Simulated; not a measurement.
# Neighbours in Ca₃SbN, shell by shell

Ca₃SbN, cubic, space group Pm3̄m (No. 221), a = 5.673 Å. The picture shows the structure after relaxing cell and atoms with PBEsol.

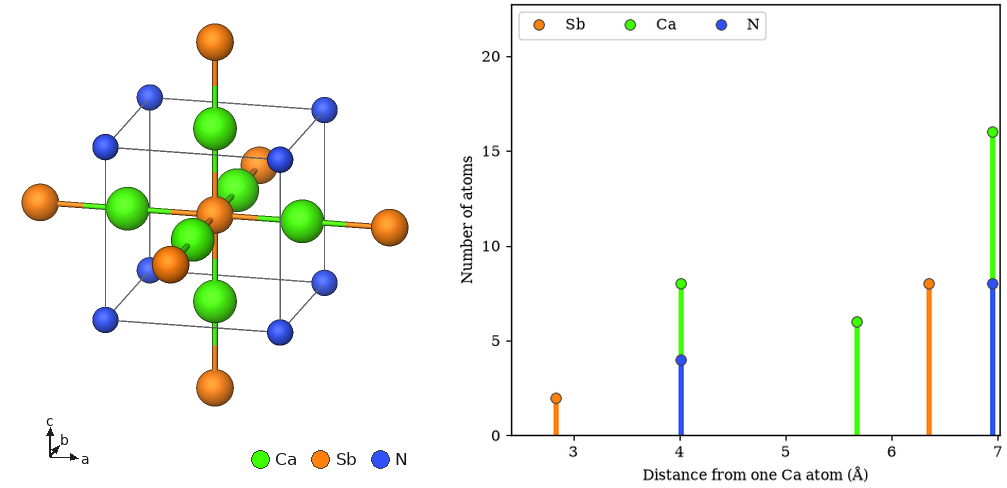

Counting outward from one Ca, the atoms come in shells: 2 Sb at 2.84 Å, 8 Ca at 4.01 Å, 4 N at 4.01 Å and 6 Ca at 5.67 Å. A pair distribution function has its peaks at these distances, each broadened by the atoms' motion. The nearest other Ca atoms lie 4.01 Å away, 1.41 times as far as the first shell.

| distance (Å) | element | atoms |
| --- | --- | --- |
| 2.837 | Sb | 2 |
| 4.012 | Ca | 8 |
| 4.012 | N | 4 |
| 5.673 | Ca | 6 |
| 6.343 | Sb | 8 |
| 6.948 | Ca | 16 |
| 6.948 | N | 8 |

The run (cell relaxation, PBEsol, Ca3SbN, 5 atoms, k-mesh 6×6×6, cutoff 420 eV) took 6.6 s on 4 threads of Arm Neoverse V1, shared host.
